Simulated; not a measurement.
# Ge: scans of the energy surface, part 2 of 4

Aim: for Ge, relax the cell, disturb the structure and relax it again and break the symmetry and see whether a relaxation comes back.

DFT LDA, scalar-relativistic, plane waves, PAW. Earlier steps stand in the parts before.

**3. Full relaxation**

Contents of input.yaml:

```yaml
crystal:
  lattice:
    - [4.0031158814, 0.0, 0.0]
    - [-2.0015579407, 3.4668000476, 0.0]
    - [0.0, 0.0, 13.15670686]
  atoms:
    - { symbol: Ge, position: [0.0, 0.0, 0.40685116] }
    - { symbol: Ge, position: [0.0, 0.0, 0.59314884] }
    - { symbol: Ge, position: [0.0, 0.0, 0.90685116] }
    - { symbol: Ge, position: [0.0, 0.0, 0.09314884] }
    - { symbol: Ge, position: [0.33333333, 0.66666667, 0.34405843] }
    - { symbol: Ge, position: [0.66666667, 0.33333333, 0.65594157] }
    - { symbol: Ge, position: [0.66666667, 0.33333333, 0.84405843] }
    - { symbol: Ge, position: [0.33333333, 0.66666667, 0.15594157] }
basis:
  ecutwfc: 420
kpoints:
  mp_grid: { grid: [12, 12, 4] }
hamiltonian:
  xc: lda
scf:
  occupations: { method: gaussian, width: 0.01 }
output:
  forces: true
  stress: true
  eigenvalues: true
relax:
  adjacent_minimum: "off"
  f_tol: 0.005
  max_steps: 80
  cell: { stress_tol: 0.05 }
```

Started as:

```console
$ dft run input.yaml --threads 2 --pin off --max-ram 5120MiB --backend cpu --events-out ev --progress --plain --runs-dir out
```

Output:

```text
Warning: RAYON_NUM_THREADS=2 ignored (pool sized by the plan → 2); use --threads N
Engine: dft, aarch64-unknown-linux-gnu
Pseudopotentials: kind: paw
Pseudopotential: Ge, paw, valence charge 14, recommended cutoff 420 eV (normal), Ge.paw
Functional definition: SPW92
  exchange = slater_x
  correlation = pw_c
Crystal: 8 atoms, lattice volume = 182.589 Å³
Basis set: ecut = 420 eV, 3583 PW (Γ)
Bands: 68, of which v1, the nominal top of the filled ones, is band 56 counted from 1 (55 counted from 0)
Symmetry: 24 space group operations
Space group: P63/mmc (ITA 194), of the structure as read, at distance tolerance 5.7e-5 Å
k-points: 57 of 576
Non-local potential: Ge, projectors of the file, l = 0: 2, l = 1: 2, l = 2: 3, l = 3: 1
PAW form: soft (Blöchl's): semilocal exchange-correlation on the pseudo side does not see the compensation charge
PAW frozen core: Ge, regenerated for the run's functional, and the local potential with it (the file was generated under x = pbe(κ = 0.804, μ = 0.2195149727645171), c = pbe(β = 0.06672455060314922))
PAW one-centre angular grid: Ge, 590 points (default); XC on 64 Gauss nodes
Initial density: superposition of atomic densities (neutral atoms: chi_scale 0, normalization atom), corrected by the library's trained network
Initial wavefunctions: pseudopotential atomic-orbital guess
Functional: x = slater, c = lda
SCF iter   1: F=—  HF=-33725.679190 eV  |F-HF|=—  |Δ(HF+E_count)|=         —  Δρ=4.92e-3  dr2=1.89e-2  ethr=1.77e-3  ⟨swp⟩=6.2  Hψ=13120  notcnv=0  defer=15
preconditioner: auto → LDOS  [metal: Δε(μ)=0.008 eV  Ē_g=22.595 eV  σ=0.010 eV  W_gap=0.45  n_scr=52 (ndim 8)  ℏωp=29.1 eV  f_vac=0.073  D(μ)=1.00/eV (n_scr^D=4)  β→1.0]
SCF iter   2: F=—  HF=-33725.670976 eV  |F-HF|=—  |Δ(HF+E_count)|=   8.21e-3  Δρ=7.34e-4  dr2=3.99e-3  ethr=1.69e-5  ⟨swp⟩=3.0  Hψ=8319  notcnv=0  defer=330
SCF iter   3: F=—  HF=-33725.671578 eV  |F-HF|=—  |Δ(HF+E_count)|=   6.02e-4  Δρ=8.97e-4  dr2=7.46e-3  ethr=3.57e-6  ⟨swp⟩=3.0  Hψ=7612  notcnv=0  defer=330
SCF iter   4: F=—  HF=-33725.669944 eV  |F-HF|=—  |Δ(HF+E_count)|=   1.63e-3  Δρ=3.33e-4  dr2=7.83e-4  ethr=3.57e-6  ⟨swp⟩=2.7  Hψ=4628  notcnv=0  defer=330
SCF iter   5: F=—  HF=-33725.669734 eV  |F-HF|=—  |Δ(HF+E_count)|=   2.11e-4  Δρ=6.00e-5  dr2=3.76e-5  ethr=6.99e-7  ⟨swp⟩=3.0  Hψ=6855  notcnv=0  defer=330
SCF iter   6: F=—  HF=-33725.669745 eV  |F-HF|=—  |Δ(HF+E_count)|=   1.11e-5  Δρ=7.49e-6  dr2=3.39e-7  ethr=3.36e-8  ⟨swp⟩=2.0  Hψ=4189  notcnv=0  defer=330
SCF iter   7: F=-33725.669745 eV  HF=-33725.669745 eV  |F-HF|=5.20e-9  |Δ(HF+E_count)|=   1.52e-8  Δρ=2.03e-6  dr2=5.33e-9  ethr=8.93e-11  ⟨swp⟩=8.6  Hψ=17611  notcnv=0
SCF 1 converged in 7 iterations: F = -33725.669745 eV  dr2 = 5.33e-9
relax step   1: F+E_penalty+E_count = -33725.66974468 eV  Δ(F+E_penalty+E_count) = +0.000e0 eV  max|allowed force component| = 2.112e-2 eV/Å  Δτ_max = 0.0000 Å  P = -1.946 GPa  Ω = 182.589 Å³  (7 SCF iters, dr2 threshold 1.00e-7 eV, accepted)
Crystal: 8 atoms, lattice volume = 178.008 Å³
Basis set: ecut = 420 eV, 3523 PW (Γ)
Initial density: handed on by an earlier stage of this run
Initial wavefunctions: those handed on with the density
iter 1 solved again at ethr=3.03e-6 eV; its pass at ethr=3.10e-3 eV (dr2=3.39e-3 eV) is discarded
SCF iter   1: F=—  HF=-33725.703367 eV  |F-HF|=—  |Δ(HF+E_count)|=         —  Δρ=1.23e-3  dr2=3.36e-3  ethr=3.03e-6  ⟨swp⟩=3.0  Hψ=16271  notcnv=0
preconditioner: auto → LDOS  [metal: Δε(μ)=0.003 eV  Ē_g=22.709 eV  σ=0.010 eV  W_gap=0.19  n_scr=52 (ndim 8)  ℏωp=29.5 eV  f_vac=0.051  D(μ)=0.77/eV (n_scr^D=2)  β→1.0]
SCF iter   2: F=—  HF=-33725.702602 eV  |F-HF|=—  |Δ(HF+E_count)|=   7.65e-4  Δρ=2.62e-4  dr2=1.67e-4  ethr=3.00e-6  ⟨swp⟩=2.1  Hψ=5478  notcnv=0
SCF iter   3: F=—  HF=-33725.702577 eV  |F-HF|=—  |Δ(HF+E_count)|=   2.49e-5  Δρ=9.86e-5  dr2=2.82e-5  ethr=1.49e-7  ⟨swp⟩=2.0  Hψ=7069  notcnv=0
SCF iter   4: F=—  HF=-33725.702565 eV  |F-HF|=—  |Δ(HF+E_count)|=   1.27e-5  Δρ=2.52e-5  dr2=5.28e-6  ethr=2.51e-8  ⟨swp⟩=2.0  Hψ=7069  notcnv=0
SCF iter   5: F=-33725.702563 eV  HF=-33725.702564 eV  |F-HF|=4.58e-7  |Δ(HF+E_count)|=   1.08e-6  Δρ=9.11e-6  dr2=3.06e-7  ethr=7.14e-10  ⟨swp⟩=3.7  Hψ=14455  notcnv=0
SCF 2 converged in 5 iterations: F = -33725.702563 eV  dr2 = 3.06e-7
relax step   2: F+E_penalty+E_count = -33725.70256317 eV  Δ(F+E_penalty+E_count) = -3.282e-2 eV  max|allowed force component| = 1.270e-2 eV/Å  Δτ_max = 0.0021 Å  P = -0.265 GPa  Ω = 178.008 Å³  energy of the carried Pulay correction = +7.481e-4 eV  (5 SCF iters, dr2 threshold 8.00e-7 eV, accepted)
Crystal: 8 atoms, lattice volume = 177.265 Å³
iter 1 solved again at ethr=1.40e-7 eV; its pass at ethr=3.10e-3 eV (dr2=1.57e-4 eV) is discarded
SCF iter   1: F=—  HF=-33725.703325 eV  |F-HF|=—  |Δ(HF+E_count)|=         —  Δρ=2.69e-4  dr2=1.45e-4  ethr=1.40e-7  ⟨swp⟩=3.1  Hψ=15045  notcnv=0
preconditioner: auto → LDOS  [metal: Δε(μ)=0.012 eV  Ē_g=22.720 eV  σ=0.010 eV  W_gap=0.47  n_scr=52 (ndim 8)  ℏωp=29.5 eV  f_vac=0.055  D(μ)=0.58/eV (n_scr^D=2)  β→1.0]
SCF iter   2: F=—  HF=-33725.703293 eV  |F-HF|=—  |Δ(HF+E_count)|=   3.18e-5  Δρ=8.51e-5  dr2=3.25e-5  ethr=1.30e-7  ⟨swp⟩=2.0  Hψ=4789  notcnv=0
SCF iter   3: F=—  HF=-33725.703289 eV  |F-HF|=—  |Δ(HF+E_count)|=   4.43e-6  Δρ=5.33e-5  dr2=2.73e-5  ethr=2.90e-8  ⟨swp⟩=2.1  Hψ=6791  notcnv=0
SCF iter   4: F=—  HF=-33725.703283 eV  |F-HF|=—  |Δ(HF+E_count)|=   6.32e-6  Δρ=1.35e-5  dr2=7.65e-7  ethr=2.44e-8  ⟨swp⟩=2.0  Hψ=4352  notcnv=0
SCF iter   5: F=-33725.703282 eV  HF=-33725.703282 eV  |F-HF|=2.41e-8  |Δ(HF+E_count)|=   2.19e-7  Δρ=2.84e-6  dr2=3.00e-8  ethr=2.20e-10  ⟨swp⟩=5.3  Hψ=14148  notcnv=0
SCF 3 converged in 5 iterations: F = -33725.703282 eV  dr2 = 3.00e-8
relax step   3: F+E_penalty+E_count = -33725.70328230 eV  Δ(F+E_penalty+E_count) = -7.191e-4 eV  max|allowed force component| = 9.088e-3 eV/Å  Δτ_max = 0.0023 Å  P = +0.036 GPa  Ω = 177.265 Å³  energy of the carried Pulay correction = +8.714e-4 eV  (5 SCF iters, dr2 threshold 2.46e-7 eV, accepted)
Crystal: 8 atoms, lattice volume = 177.356 Å³
iter 1 solved again at ethr=6.89e-9 eV; its pass at ethr=3.10e-3 eV (dr2=7.72e-6 eV) is discarded
SCF iter   1: F=—  HF=-33725.703356 eV  |F-HF|=—  |Δ(HF+E_count)|=         —  Δρ=7.68e-5  dr2=9.38e-6  ethr=6.89e-9  ⟨swp⟩=3.9  Hψ=18206  notcnv=0
preconditioner: auto → LDOS  [metal: Δε(μ)=0.010 eV  Ē_g=22.718 eV  σ=0.010 eV  W_gap=0.41  n_scr=52 (ndim 8)  ℏωp=29.5 eV  f_vac=0.056  D(μ)=0.55/eV (n_scr^D=2)  β→1.0]
SCF iter   2: F=—  HF=-33725.703353 eV  |F-HF|=—  |Δ(HF+E_count)|=   2.80e-6  Δρ=2.39e-5  dr2=1.92e-6  ethr=6.89e-9  ⟨swp⟩=3.0  Hψ=7146  notcnv=0
SCF iter   3: F=—  HF=-33725.703353 eV  |F-HF|=—  |Δ(HF+E_count)|=   8.03e-7  Δρ=6.32e-6  dr2=2.02e-7  ethr=1.72e-9  ⟨swp⟩=2.0  Hψ=7010  notcnv=0
SCF iter   4: F=—  HF=-33725.703353 eV  |F-HF|=—  |Δ(HF+E_count)|=   4.19e-8  Δρ=2.88e-6  dr2=7.29e-8  ethr=1.80e-10  ⟨swp⟩=2.8  Hψ=7334  notcnv=0
SCF iter   5: F=-33725.703353 eV  HF=-33725.703353 eV  |F-HF|=1.77e-9  |Δ(HF+E_count)|=   1.65e-8  Δρ=6.90e-7  dr2=2.20e-9  ethr=1.15e-11  ⟨swp⟩=3.1  Hψ=12383  notcnv=0
SCF 4 converged in 5 iterations: F = -33725.703353 eV  dr2 = 2.20e-9
relax step   4: F+E_penalty+E_count = -33725.70335252 eV  Δ(F+E_penalty+E_count) = -7.022e-5 eV  max|allowed force component| = 3.557e-4 eV/Å  Δτ_max = 0.0009 Å  P = -0.008 GPa  Ω = 177.356 Å³  energy of the carried Pulay correction = +8.562e-4 eV  (5 SCF iters, dr2 threshold 1.29e-8 eV, accepted)
Initial wavefunctions: pseudopotential atomic-orbital guess (no wavefunctions were taken with the density)
iter 1 solved again at ethr=2.91e-7 eV; its pass at ethr=3.10e-3 eV (dr2=3.26e-4 eV) is discarded
SCF iter   1: F=—  HF=-33725.702459 eV  |F-HF|=—  |Δ(HF+E_count)|=         —  Δρ=1.79e-5  dr2=1.22e-7  ethr=2.91e-7  ⟨swp⟩=3.1  Hψ=22497  notcnv=0
eigensolver tolerance schedule: the retry pair's looser diagonalisation over-reported the residual by 2680.31 of it (diagonalisation noise at 0.34 of the residual, at the tolerance the schedule requests for it); recorded, not acted on — ethr = c·dr2/N_el stays at c = 1.0e-1
preconditioner: auto → LDOS  [metal: Δε(μ)=0.009 eV  Ē_g=22.718 eV  σ=0.010 eV  W_gap=0.41  n_scr=52 (ndim 8)  ℏωp=29.5 eV  f_vac=0.057  D(μ)=0.56/eV (n_scr^D=2)  β→1.0]
SCF iter   2: F=—  HF=-33725.702460 eV  |F-HF|=—  |Δ(HF+E_count)|=   1.70e-6  Δρ=1.78e-5  dr2=2.80e-7  ethr=1.09e-10  ⟨swp⟩=3.1  Hψ=9402  notcnv=0
SCF iter   3: F=—  HF=-33725.702460 eV  |F-HF|=—  |Δ(HF+E_count)|=   4.74e-7  Δρ=4.69e-6  dr2=3.29e-8  ethr=1.09e-10  ⟨swp⟩=2.0  Hψ=7069  notcnv=0
SCF iter   4: F=—  HF=-33725.702460 eV  |F-HF|=—  |Δ(HF+E_count)|=   5.06e-8  Δρ=9.88e-7  dr2=3.68e-9  ethr=2.93e-11  ⟨swp⟩=2.0  Hψ=7069  notcnv=0
SCF iter   5: F=—  HF=-33725.702460 eV  |F-HF|=—  |Δ(HF+E_count)|=   2.51e-9  Δρ=1.93e-7  dr2=1.06e-10  ethr=3.28e-12  ⟨swp⟩=2.0  Hψ=7069  notcnv=0
SCF iter   6: F=-33725.702460 eV  HF=-33725.702460 eV  |F-HF|=1.46e-11  |Δ(HF+E_count)|=  2.91e-11  Δρ=3.33e-8  dr2=1.46e-12  ethr=1.00e-12  ⟨swp⟩=4.0  Hψ=11294  notcnv=0
SCF 5 converged in 6 iterations: F = -33725.702460 eV  dr2 = 1.46e-12
relax step   5: F+E_penalty+E_count = -33725.70245968 eV  Δ(F+E_penalty+E_count) = +8.928e-4 eV  max|allowed force component| = 3.556e-4 eV/Å  Δτ_max = 0.0000 Å  P = -0.005 GPa  Ω = 177.356 Å³  stress off target by 1.55e-2 GPa  SCF on the basis re-selected at this cell (its energy is not comparable with the rows above)  (6 SCF iters)
basis re-selected at this cell: Δ(F+E_penalty+E_count) = +8.928e-4 eV, ΔP = +0.003 GPa vs the last step (what re-selecting the basis moved, of the pressure what is left beyond the Pulay correction that the steps carried, after the strain that the cell walked since its last selection, with what the two solves' SCF thresholds leave and, on support functions, any second-order correction that the steps lacked; it is no measure of the basis error at this ecutwfc). This SCF's stress stands 1.55e-2 GPa from its target on what of the cell is left free (relax.cell.stress_tol is 5.00e-2 GPa) and its largest allowed force component is 3.56e-4 eV/Å (relax.f_tol is 5.00e-3 eV/Å): within both
SCF converged after 6 iterations
Free energy (F): -33725.702460 eV
Harris-Foulkes:  -33725.702460 eV  (|F-HF|=1.46e-11)
Internal energy: -33725.702432 eV  (E = F + TS)
E sigma→0 (E₀):  -33725.702446 eV
Entropy (-TS):   -0.000028 eV (-0.003 meV/atom)
Fermi energy:    8.587474 eV
--- Per-component energies (eV) ---
  E_band       = -1212.984760
  E_kinetic    = 898.448487
  E_local      = -19700.673246  (includes V_loc(G=0)·N_el)
  E_nonlocal   = 3374.123254
  E_hartree    = 8638.193616
  E_xc         = -603.486869
  E_vxc        = -523.444206  (∫ρ·V_xc dr)
  E_paw        = -15531.453411  (= ΣΔE_a)
  E_vpaw       = -2537.828435  (= ΣTr[D̂ρ^β])
  E_aug_tail   = 0.002215  (compensation charges beyond the density's cutoff)
  E_ewald      = -10816.123088
  E_core_change = 15.266610  (= ΣΔE_core)
  E_smearing   = -0.000028  (= −TS)
  E_closure    = 0.000000  (closes the sum)
  Σ components = -33725.702460   (vs F -33725.702460, Δ=0.00e0)
--- Forces (eV/Å), atoms counted from 1 ---
  atom   1  Ge    -0.00000000     0.00000000    -0.00008733
  atom   2  Ge     0.00000000    -0.00000000     0.00008733
  atom   3  Ge     0.00000000    -0.00000000    -0.00008733
  atom   4  Ge     0.00000000     0.00000000     0.00008733
  atom   5  Ge     0.00000000    -0.00000000    -0.00035557
  atom   6  Ge     0.00000000     0.00000000     0.00035557
  atom   7  Ge    -0.00000000     0.00000000    -0.00035557
  atom   8  Ge     0.00000000    -0.00000000     0.00035557
  max |Σ_I F_I| component: 7.40e-17 eV/Å
--- Stress (GPa, compression-positive) ---
        0.000542      -0.000000       0.000000
        0.000000       0.000542       0.000000
        0.000000       0.000000      -0.015521
  P = ⅓ Tr σ = -0.0048 GPa (-0.048 kbar)
--- Band table (eV; the first three rows and the last of 57) ---
  k-point 0: bands = ["-16.4523", "-16.4523", "-16.4426", "-16.4426", "-16.4382", "-16.4382", "-16.4238", "-16.4195", "-16.4190", "-16.4190", "-16.4005", "-16.3975", "-16.3855", "-16.3855", "-16.3584", "-16.3584", "-16.3541", "-16.3541", "-16.3355", "-16.3355", "-16.1976", "-16.1976", "-16.1853", "-16.1853", "-16.1836", "-16.1811", "-16.1811", "-16.1753", "-16.1733", "-16.1637", "-16.1615", "-16.1615", "-16.1443", "-16.1443", "-16.1271", "-16.1271", "-16.1232", "-16.1232", "-16.1142", "-16.1142", "-4.4475", "-3.7078", "-3.6801", "-2.3254", "0.7980", "3.6832", "3.7396", "7.0806", "7.0806", "7.6306", "7.6306", "7.7114", "7.7114", "8.4493", "8.5782", "8.5967", "8.6205", "8.6205", "9.0433", "9.3707", "10.9563", "10.9563", "11.1791", "11.7808", "11.7808", "12.3493", "12.3493", "12.7021"]
  k-point 1: bands = ["-16.4515", "-16.4515", "-16.4458", "-16.4458", "-16.4340", "-16.4340", "-16.4233", "-16.4217", "-16.4217", "-16.4202", "-16.4000", "-16.3978", "-16.3822", "-16.3822", "-16.3655", "-16.3655", "-16.3479", "-16.3479", "-16.3370", "-16.3370", "-16.1965", "-16.1965", "-16.1890", "-16.1890", "-16.1830", "-16.1781", "-16.1767", "-16.1767", "-16.1703", "-16.1646", "-16.1645", "-16.1645", "-16.1415", "-16.1415", "-16.1307", "-16.1307", "-16.1204", "-16.1204", "-16.1150", "-16.1150", "-4.3990", "-4.0172", "-3.3006", "-2.4923", "1.0633", "2.6503", "4.8722", "7.1195", "7.1195", "7.3407", "7.4201", "7.4201", "7.9653", "7.9653", "8.5168", "8.5168", "8.5875", "8.8940", "9.4753", "9.5480", "11.0735", "11.0735", "11.2975", "11.6417", "11.6417", "12.4188", "12.4188", "12.6567"]
  k-point 2: bands = ["-16.4493", "-16.4493", "-16.4493", "-16.4493", "-16.4277", "-16.4277", "-16.4277", "-16.4277", "-16.4218", "-16.4218", "-16.3988", "-16.3988", "-16.3745", "-16.3745", "-16.3745", "-16.3745", "-16.3414", "-16.3414", "-16.3414", "-16.3414", "-16.1934", "-16.1934", "-16.1934", "-16.1934", "-16.1811", "-16.1811", "-16.1704", "-16.1704", "-16.1704", "-16.1704", "-16.1669", "-16.1669", "-16.1361", "-16.1361", "-16.1361", "-16.1361", "-16.1171", "-16.1171", "-16.1171", "-16.1171", "-4.2544", "-4.2544", "-2.8724", "-2.8724", "1.7373", "1.7373", "6.0958", "6.0958", "7.2347", "7.2347", "7.2347", "7.2347", "8.2660", "8.2660", "8.2660", "8.2660", "8.7081", "8.7081", "9.7366", "9.7366", "11.3503", "11.3503", "11.3503", "11.3503", "11.9482", "11.9482", "12.5458", "12.5458"]
  k-point 56: bands = ["-16.4789", "-16.4789", "-16.4701", "-16.4701", "-16.4679", "-16.4679", "-16.4532", "-16.4532", "-16.3657", "-16.3657", "-16.3516", "-16.3516", "-16.3077", "-16.3077", "-16.2970", "-16.2970", "-16.2836", "-16.2836", "-16.2806", "-16.2806", "-16.2725", "-16.2725", "-16.2627", "-16.2627", "-16.2450", "-16.2450", "-16.2240", "-16.2240", "-16.2174", "-16.2174", "-16.2054", "-16.2054", "-16.1032", "-16.1032", "-16.0998", "-16.0998", "-16.0914", "-16.0914", "-16.0828", "-16.0828", "-1.4178", "-1.4178", "-1.3570", "-1.3570", "0.5474", "0.5474", "0.5862", "0.5862", "3.8150", "3.8150", "4.4254", "4.4254", "5.6556", "5.6556", "6.0456", "6.0456", "9.8681", "9.8681", "11.2837", "11.2837", "12.9251", "12.9251", "13.5315", "13.5315", "14.1711", "14.1711", "14.6052", "14.6052"]
--- Relaxed structure (4 steps of the walk, 4 accepted, 1 SCFs on fresh bases) ---
  F+E_penalty+E_count = -33725.70245968 eV   max|allowed force component| = 3.556e-4 eV/Å   (the final SCF, on the basis selected at the relaxed cell)
  cell:  # Å, volume = 177.3561 Å³
    - [3.9660584429435355, 0.0, 0.0]
    - [-1.9830292214717677, 3.4347073644828576, 0.0]
    - [0.0, 0.0, 13.019588958499007]
  atoms:
    - { symbol: Ge, position: [-1.5530219712830568e-33, 6.666424084277698e-34, 0.4068147033701571] }
    - { symbol: Ge, position: [1.6596212378392947e-33, -5.416469568475633e-34, 0.5931852966298429] }
    - { symbol: Ge, position: [1.612009036630738e-33, -4.4442827228518015e-34, 0.906814703370157] }
    - { symbol: Ge, position: [-1.9985897109836524e-33, 4.490577334548171e-34, 0.09318529662984287] }
    - { symbol: Ge, position: [0.33333333333333337, 0.6666666666666667, 0.3441491080738019] }
    - { symbol: Ge, position: [0.6666666666666667, 0.33333333333333337, 0.6558508919261982] }
    - { symbol: Ge, position: [0.6666666666666667, 0.33333333333333337, 0.8441491080738018] }
    - { symbol: Ge, position: [0.33333333333333337, 0.6666666666666667, 0.15585089192619817] }
```

It took 79 s on 2 threads of Arm Neoverse V2, shared host; peak memory 0.78 GiB.

The steps of the relaxation:

```
step  E - E(step 1) (eV/cell)  largest force component (eV/Å)  pressure (GPa)  volume (Å³)
   1                   0.0000                          0.0211           -1.95       182.59
   2                  -0.0328                          0.0127           -0.26       178.01
   3                  -0.0335                          0.0091            0.04       177.26
   4                  -0.0336                          0.0004           -0.01       177.36
   5                  -0.0327                          0.0004            0.00       177.36
```

Step 1 is the start. Step 5 repeats the geometry before it on a plane-wave basis chosen anew for that cell, so its energy need not be comparable with the rows above.

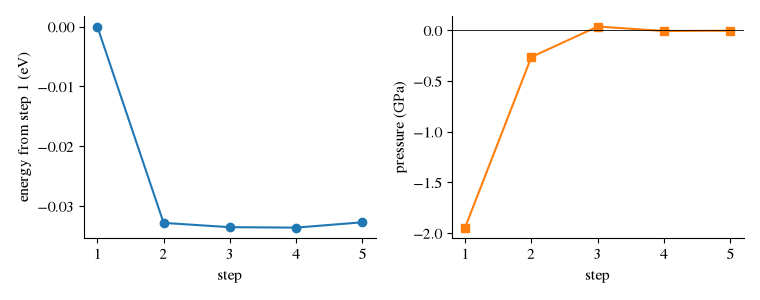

Energy and pressure along the relaxation.

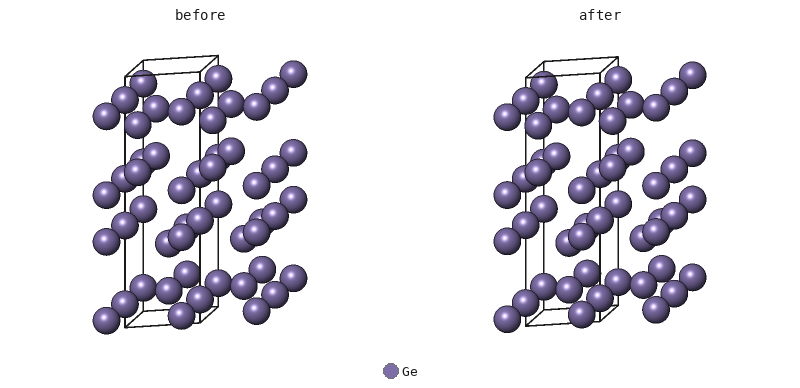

Before and after, at one scale.

|  | before | after | change |
| --- | --- | --- | --- |
| a (Å) | 4.003 | 3.966 | -0.9 % |
| b (Å) | 4.003 | 3.966 | -0.9 % |
| c (Å) | 13.157 | 13.020 | -1.0 % |
| volume (Å³/atom) | 22.82 | 22.17 | -2.9 % |
| shortest distance (Å) | 2.451 | 2.426 | -1.0 % |
| space group (0.01 Å) | P6_3/mmc | P6_3/mmc | same |

The run keeps the 24 symmetry operations of the start, so it could not have lowered the symmetry.

(Continued in part 3 of 4.)
